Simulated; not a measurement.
# Infrared lines of CaSe

CaSe (space group Fm3̄m, No. 225), a = 5.791 Å. Zone-centre modes computed with LDA by linear response on a 4 × 4 × 4 mesh of wavevectors (a plane-wave cutoff of 420 eV and 8 × 8 × 8 k-points), at the computed lattice constants. Each line is drawn with a width of 12 cm⁻¹, chosen for the plot; the lines are those of transverse modes, and the longitudinal ones of polar modes lie higher.

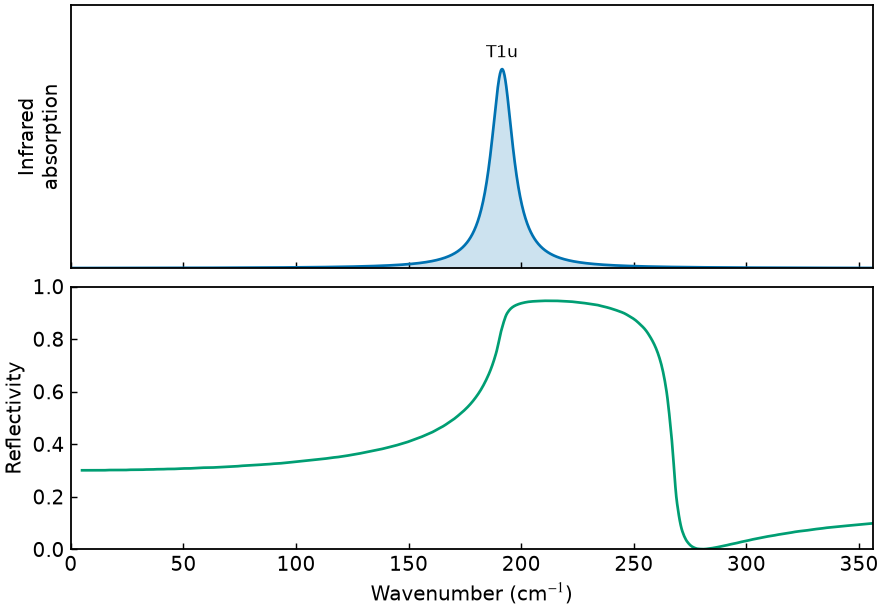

With two atoms in the primitive cell there are 3 optical modes. The two transverse ones lie at 191.5 cm⁻¹; the longitudinal one is lifted by its electric field. The vibrations raise the dielectric constant from 6.02 (electrons alone) to 11.77. By the Lyddane–Sachs–Teller relation the longitudinal partner of the single infrared mode then lies at 268 cm⁻¹. More than 80 % of the light is reflected from about 190 to 260 cm⁻¹: the reststrahlen band. The reflectivity treats each mode as an oscillator whose damping is assumed to be 2 % of its frequency.

Run time: 1.7 min on 4 threads of Arm Neoverse V2, shared host (DFPT phonons, LDA, CaSe, 2 atoms, k-mesh 8×8×8, cutoff 420 eV, q-mesh 4×4×4).
